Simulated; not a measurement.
# Band structure of MoS₂, by element

A single layer of MoS₂ with a hexagonal cell, 3.1 Å from its lowest to its highest nuclei; a = 3.169 Å in the plane. A PBE calculation with spin–orbit coupling by the program (a plane-wave cutoff of 420 eV and 12 × 12 × 1 k-points). The size of the dots shows how much of each state lies on each element, as shares of the weight projected on atoms.

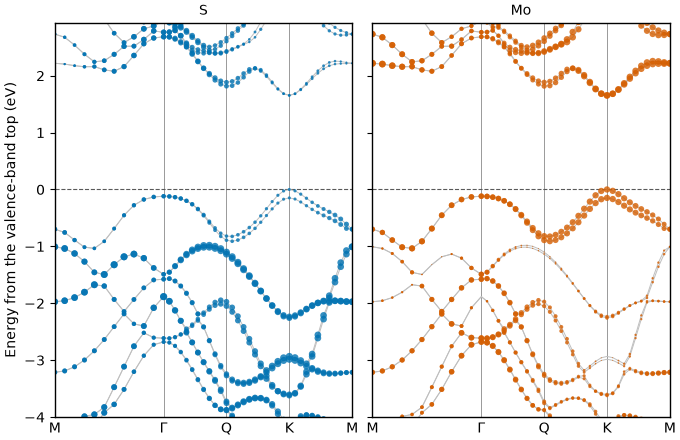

At the valence-band top, at K, 81 % of the weight lies on Mo and 19 % on S. At the conduction-band bottom, at K, 86 % of the weight lies on Mo and 14 % on S. Both band edges lie at K on this path. The smallest gap on the path, 1.65 eV, is a vertical one to within 0.01 eV. PBE as a rule gives too small a gap, so the measured one is probably larger.

Cost of the run (SCF and bands, PBE, spin-orbit, MoS2, 3 atoms, k-mesh 12×12×1, cutoff 420 eV): 22 s of wall time on 4 threads of Intel Xeon at 2.50GHz (Skylake/Cascade Lake), shared host.
